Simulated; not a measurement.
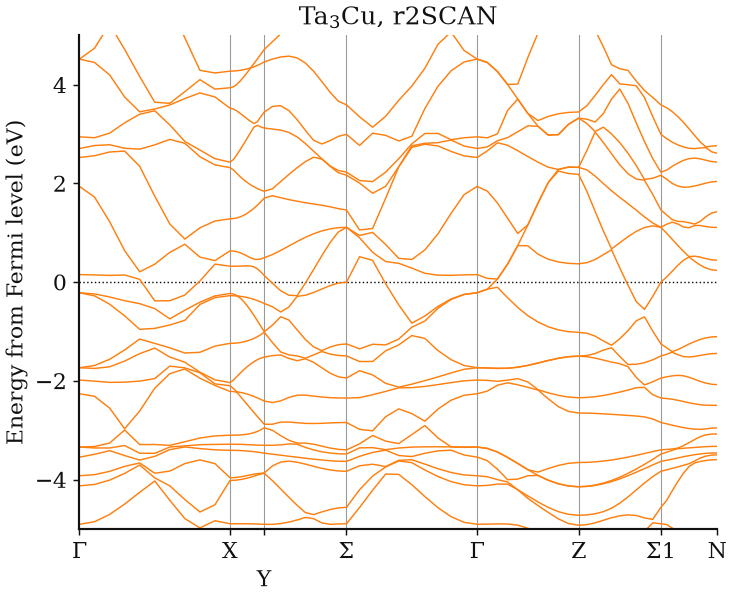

Band structure. Energies are counted from the Fermi level. The path runs straight from each named point to the next.

Q: Which Bravais lattice do the labels of the path belong to?

A: A body-centred tetragonal lattice: the path Γ–X–Y–Σ–Γ–Z–Σ1–N runs through the special points of its Brillouin zone.

System: Ta₃Cu, space group I4/mmm, 4 atoms in the primitive cell.

```xyz
4
Lattice="-2.0065 2.0065 4.2082 2.0065 -2.0065 4.2082 2.0065 2.0065 -4.2082" Properties=species:S:1:pos:R:3 pbc="T T T"
Ta    0.0000    0.0000    4.2082
Ta    2.0065    0.0000    2.1041
Ta    0.0000    2.0065    2.1041
Cu    0.0000    0.0000    0.0000
```

Level of theory: r2SCAN, all-electron LAPW, no spin polarisation, no spin-orbit coupling, 9×9×9 k mesh, Fermi-Dirac smearing of 0.05 eV.

Q: Does this material conduct, going by its bands?

A: A metal: bands cross the Fermi level along this path.

Q: Which levels at Γ lie nearest to the Fermi level?

A: At Γ the nearest levels lie 0.21 eV below and 0.15 eV above the Fermi level.

Spin-orbit coupling is left out, which matters for Ta. The k mesh is thin for a metal, so its Fermi level is uncertain. The cell comes from a database of computed structures, and whether it is the stable form of this composition wasn't checked. Bands are joined in order of energy, so crossings between the computed points show as kinks or gaps. In reduced coordinates of the cell that was run, X is (0, 0, 0.5), Y is (−0.114, 0.114, 0.5), Σ is (−0.307, 0.307, 0.307), Z is (0.5, 0.5, −0.5), Σ1 is (0.307, 0.693, −0.307) and N is (0, 0.5, 0).

Time and hardware: the r2SCAN band structure behind this (4 atoms in its input) needed 86 s of wall time on 2 threads of Arm Neoverse V2, with a peak memory of 1.1 GiB. Command: `dft run input.yaml --threads 2 --pin off --max-ram 8192MiB --backend cpu --events-out ev --progress --plain --runs-dir out`. The host was shared with other jobs. The program was a development build.
